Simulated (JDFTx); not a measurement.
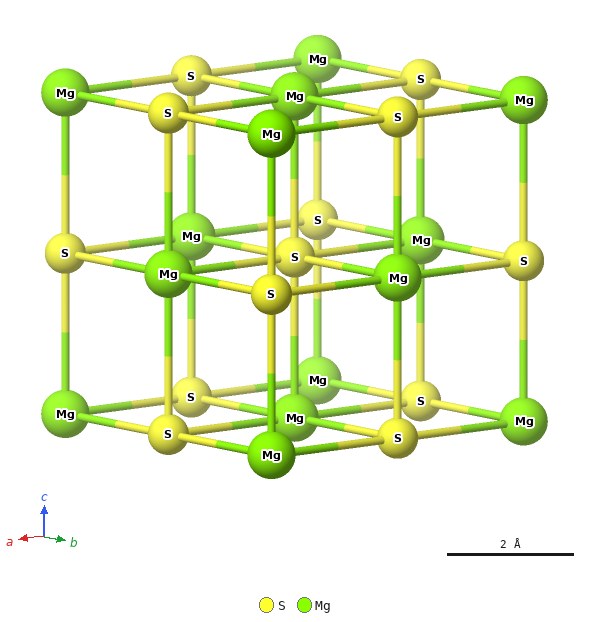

*The structure (ball-and-stick view of the cell 4 times as large as that of the calculation, set on its symmetry axes, seen at an oblique angle). An atom can appear more than once, as a periodic image.*

**Band-structure run, with input and output: MgS**

MgS (Fm-3m, 2 atoms in the cell), computed with Kohn-Sham DFT of a periodic cell, LDA, SG15-PBE-1.2, no spin polarisation (JDFTx 1.7.0 (patched build)).

The structure derives from an entry of the Crystallography Open Database.

The input:
```
lattice \
    0.0000000000     4.9164059721     4.9164059721 \
    4.9164059721     0.0000000000     4.9164059721 \
    4.9164059721     4.9164059721     0.0000000000
coords-type Cartesian
ion S      4.9164059721     4.9164059721     4.9164059721 1
ion Mg     0.0000000000     0.0000000000     0.0000000000 1

ion-species pseudo/S.upf
ion-species pseudo/Mg.upf
elec-cutoff 40 320
elec-ex-corr lda-PW
elec-smearing Fermi 0.0018374661
elec-n-bands 14
electronic-minimize nIterations 30 energyDiffThreshold 1e-06
davidson-band-ratio 1.3
forces-output-coords Cartesian
include path.kpoints
symmetries none
fix-electron-density run.$VAR

dump-name bands.$VAR
dump End Ecomponents EigStats BandEigs Kpoints Forces
```

File path.kpoints:
```
kpoint +0.0000000000 +0.0000000000 +0.0000000000 0.020000000000
kpoint +0.0714285714 +0.0000000000 +0.0714285714 0.020000000000
kpoint +0.1428571429 +0.0000000000 +0.1428571429 0.020000000000
kpoint +0.2142857143 +0.0000000000 +0.2142857143 0.020000000000
kpoint +0.2857142857 +0.0000000000 +0.2857142857 0.020000000000
kpoint +0.3571428571 +0.0000000000 +0.3571428571 0.020000000000
kpoint +0.4285714286 +0.0000000000 +0.4285714286 0.020000000000
kpoint +0.5000000000 +0.0000000000 +0.5000000000 0.020000000000
kpoint +0.5000000000 +0.0833333333 +0.5833333333 0.020000000000
kpoint +0.5000000000 +0.1666666667 +0.6666666667 0.020000000000
kpoint +0.5000000000 +0.2500000000 +0.7500000000 0.020000000000
kpoint +0.4375000000 +0.3125000000 +0.7500000000 0.020000000000
kpoint +0.3750000000 +0.3750000000 +0.7500000000 0.020000000000
kpoint +0.3281250000 +0.3281250000 +0.6562500000 0.020000000000
kpoint +0.2812500000 +0.2812500000 +0.5625000000 0.020000000000
kpoint +0.2343750000 +0.2343750000 +0.4687500000 0.020000000000
kpoint +0.1875000000 +0.1875000000 +0.3750000000 0.020000000000
kpoint +0.1406250000 +0.1406250000 +0.2812500000 0.020000000000
kpoint +0.0937500000 +0.0937500000 +0.1875000000 0.020000000000
kpoint +0.0468750000 +0.0468750000 +0.0937500000 0.020000000000
kpoint +0.0000000000 +0.0000000000 +0.0000000000 0.020000000000
kpoint +0.0833333333 +0.0833333333 +0.0833333333 0.020000000000
kpoint +0.1666666667 +0.1666666667 +0.1666666667 0.020000000000
kpoint +0.2500000000 +0.2500000000 +0.2500000000 0.020000000000
kpoint +0.3333333333 +0.3333333333 +0.3333333333 0.020000000000
kpoint +0.4166666667 +0.4166666667 +0.4166666667 0.020000000000
kpoint +0.5000000000 +0.5000000000 +0.5000000000 0.020000000000
kpoint +0.5250000000 +0.4500000000 +0.5250000000 0.020000000000
kpoint +0.5500000000 +0.4000000000 +0.5500000000 0.020000000000
kpoint +0.5750000000 +0.3500000000 +0.5750000000 0.020000000000
kpoint +0.6000000000 +0.3000000000 +0.6000000000 0.020000000000
kpoint +0.6250000000 +0.2500000000 +0.6250000000 0.020000000000
kpoint +0.5625000000 +0.2500000000 +0.6875000000 0.020000000000
kpoint +0.5000000000 +0.2500000000 +0.7500000000 0.020000000000
kpoint +0.5000000000 +0.2916666667 +0.7083333333 0.020000000000
kpoint +0.5000000000 +0.3333333333 +0.6666666667 0.020000000000
kpoint +0.5000000000 +0.3750000000 +0.6250000000 0.020000000000
kpoint +0.5000000000 +0.4166666667 +0.5833333333 0.020000000000
kpoint +0.5000000000 +0.4583333333 +0.5416666667 0.020000000000
kpoint +0.5000000000 +0.5000000000 +0.5000000000 0.020000000000
kpoint +0.4791666667 +0.4791666667 +0.5416666667 0.020000000000
kpoint +0.4583333333 +0.4583333333 +0.5833333333 0.020000000000
kpoint +0.4375000000 +0.4375000000 +0.6250000000 0.020000000000
kpoint +0.4166666667 +0.4166666667 +0.6666666667 0.020000000000
kpoint +0.3958333333 +0.3958333333 +0.7083333333 0.020000000000
kpoint +0.3750000000 +0.3750000000 +0.7500000000 0.020000000000
kpoint +0.6250000000 +0.2500000000 +0.6250000000 0.020000000000
kpoint +0.5833333333 +0.1666666667 +0.5833333333 0.020000000000
kpoint +0.5416666667 +0.0833333333 +0.5416666667 0.020000000000
kpoint +0.5000000000 +0.0000000000 +0.5000000000 0.020000000000
```

Launch command:
```bash
jdftx -c 1 -i bands.in -o bands.out
```

Log:
```
*************** JDFTx 1.7.0 (patched build) ***************

Input parsed successfully to the following command list (including defaults):
[... the input with its defaults ...]

---------- Initializing the Grid ----------
R =
[            0      4.91641      4.91641  ]
[      4.91641            0      4.91641  ]
[      4.91641      4.91641            0  ]
unit cell volume = 237.669
G =
[  -0.639002   0.639002   0.639002  ]
[   0.639002  -0.639002   0.639002  ]
[   0.639002   0.639002  -0.639002  ]
Minimum fftbox size, Smin = [  56  56  56  ]
Chosen fftbox size, S = [  56  56  56  ]

---------- Initializing tighter grid for wavefunction operations ----------
R =
[            0      4.91641      4.91641  ]
[      4.91641            0      4.91641  ]
[      4.91641      4.91641            0  ]
unit cell volume = 237.669
G =
[  -0.639002   0.639002   0.639002  ]
[   0.639002  -0.639002   0.639002  ]
[   0.639002   0.639002  -0.639002  ]
Minimum fftbox size, Smin = [  40  40  40  ]
Chosen fftbox size, S = [  40  40  40  ]

---------- Exchange Correlation functional ----------
Initalized Slater LDA exchange.
Initalized Perdew-Wang LDA correlation.

---------- Setting up pseudopotentials ----------
Width of ionic core gaussian charges (only for fluid interactions / plotting) set to 0

Reading pseudopotential file 'pseudo/S.upf':
  'S' pseudopotential, 'PBE' functional
  WARNING: this pseudopotential is for another kind of functional than that of the calculation, 'lda-PW'.
  Generated using ONCVPSP code by D. R. Hamann
  6 valence electrons, 0 orbitals, 4 projectors, 602 radial grid points, with lMax = 1
  Core radius for overlap checks: 1.63 bohrs.

Reading pseudopotential file 'pseudo/Mg.upf':
  'Mg' pseudopotential, 'PBE' functional
  WARNING: this pseudopotential is for another kind of functional than that of the calculation, 'lda-PW'.
  Generated using ONCVPSP code by D. R. Hamann
  10 valence electrons, 0 orbitals, 4 projectors, 602 radial grid points, with lMax = 1
  Core radius for overlap checks: 2.17 bohrs.

Initialized 2 species with 2 total atoms.

Folded 50 k-points by 1x1x1 to 50 k-points.

---------- Setting up k-points, bands, fillings ----------
No reducable k-points.
Computing the number of bands and number of electrons
Calculating initial fillings.
nElectrons:  16.000000   nBands: 14   nStates: 50

----- Setting up reduced wavefunction bases (one per k-point) -----
average nbasis = 2867.540 , ideal nbasis = 2871.820

---------- Setting up ewald sum ----------
Optimum gaussian width for ewald sums = 2.232947 bohr.
Real space sum over 1331 unit cells with max indices [  5  5  5  ]
Reciprocal space sum over 2197 terms with max indices [  6  6  6  ]

---------- Allocating electronic variables ----------
Reading n from file 'run.n' ... done
Initializing wave functions:  (No orbitals for LCAO)  bandwidth-limited random numbers

----------- Band structure minimization -------------
Minimization will be done independently for each quantum number.

---- Minimization of quantum number:     0  [ +0.0000000 +0.0000000 +0.0000000 ]  0.040000000 ----
BandDavidson: Iter:   0  Eband: +0.231564157634143
BandDavidson: Iter:   1  Eband: +0.011874230128538  dEband: -2.196899e-01
BandDavidson: Iter:   2  Eband: -0.082159931614884  dEband: -9.403416e-02
BandDavidson: Iter:   3  Eband: -0.098334588108873  dEband: -1.617466e-02
[... 703 lines of inner loops ...]
BandDavidson: Iter:  10  Eband: -0.096395492538766  dEband: -1.082998e-06
BandDavidson: Iter:  11  Eband: -0.096395828334620  dEband: -3.357959e-07
BandDavidson: Converged (dEband<1.000000e-06)
	FillingsUpdate:  mu: +0.290576055  nElectrons: 16.000000

Dumping 'bands.eigStats' ...
	eMin: -2.489183 at state 3 ( [ +0.214286 +0.000000 +0.214286 ] spin 0 )
	HOMO: +0.244602 at state 0 ( [ +0.000000 +0.000000 +0.000000 ] spin 0 )
	mu  : +0.290576
	LUMO: +0.333878 at state 7 ( [ +0.500000 +0.000000 +0.500000 ] spin 0 )
	eMax: +0.788506 at state 9 ( [ +0.500000 +0.166667 -0.333333 ] spin 0 )
	HOMO-LUMO gap: +0.089276
	Optical gap  : +0.125415 at state 0 ( [ +0.000000 +0.000000 +0.000000 ] spin 0 )
Done!
```

Key numbers:

```json
{"quantity": "outcome", "value": "converged"}
{"quantity": "space group (tolerance 0.01 Å)", "value": "Fm-3m (225)"}
{"quantity": "electrons treated", "value": "16"}
{"quantity": "gap on the band path", "value": "2.43 eV"}
{"quantity": "hardware", "value": "1 thread of Intel Xeon (Sapphire Rapids), 32 GiB of memory available, shared host"}
{"quantity": "wall time", "value": "16 s"}
{"quantity": "peak memory", "value": "0.09 GiB"}
```

Notes:

Notes on the run: WARNING: this pseudopotential is for another kind of functional than that of the calculation, 'lda-PW'. Points of doubt noted for this run: coarse mesh. The k-point mesh is coarse for a cell of this size, so the results may not be converged.
